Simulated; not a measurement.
# Valence photoemission of MoTe₂: which shell makes which peak

MoTe₂, hexagonal, space group P6₃/mmc (No. 194), with a = 3.518 Å and c = 13.974 Å. A PBEsol+U calculation by the program (a plane-wave cutoff of 420 eV and 12 × 12 × 2 k-points); the density of states was taken on 18 × 18 × 4 k-points. An effective U acts on Mo d (4.4 eV). Each shell's density of states is weighted with its atomic cross section and its angular factor (linearly polarised light, analyser at 10°) and broadened (Gaussian of 0.1 eV, Lorentzian of 0.05 eV growing by 0.05 eV per eV of depth).

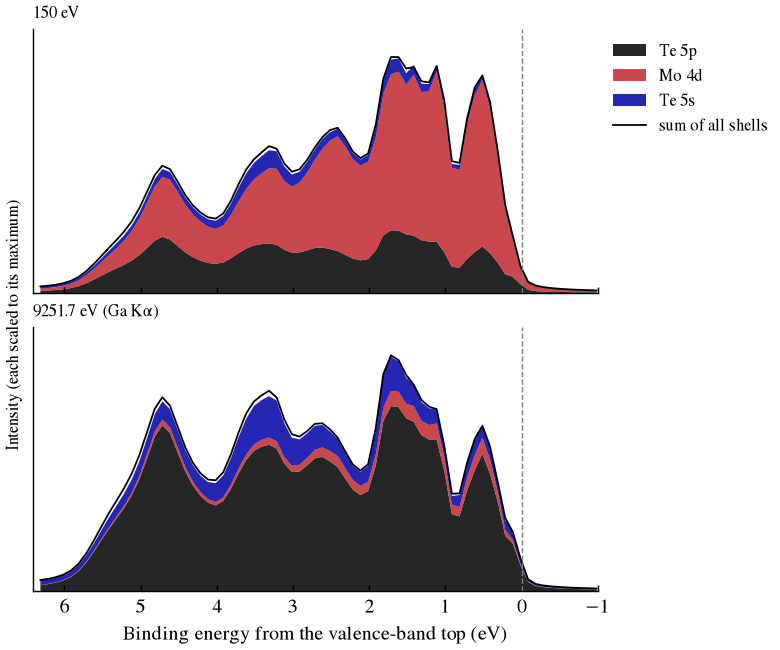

At 150 eV the plotted intensity is mainly Mo 4d (62 %) with Te 5p (30 %). At 9251.7 eV the plotted intensity is mostly Te 5p (79 %) with Te 5s (14 %). The share of Te 5p grows the most on going to the higher photon energy. Between 150 and 9251.7 eV the cross section per electron falls by a factor of 32000 for Mo 4d and of 1300 for Te 5p. Another strong line lies outside the plot: Te 5s at 10.7 eV.

Measured spectra hold satellites and a background too, and their peaks are shifted by self-energy effects. Spin–orbit coupling is left out; with Te it would split and shift some states.

Measured cost: 29 s on 4 threads of Arm Neoverse V2, shared host (SCF, bands and DOS, PBEsol+U, Te2Mo, 6 atoms, k-mesh 12×12×2, cutoff 420 eV, dense mesh 18×18×4).
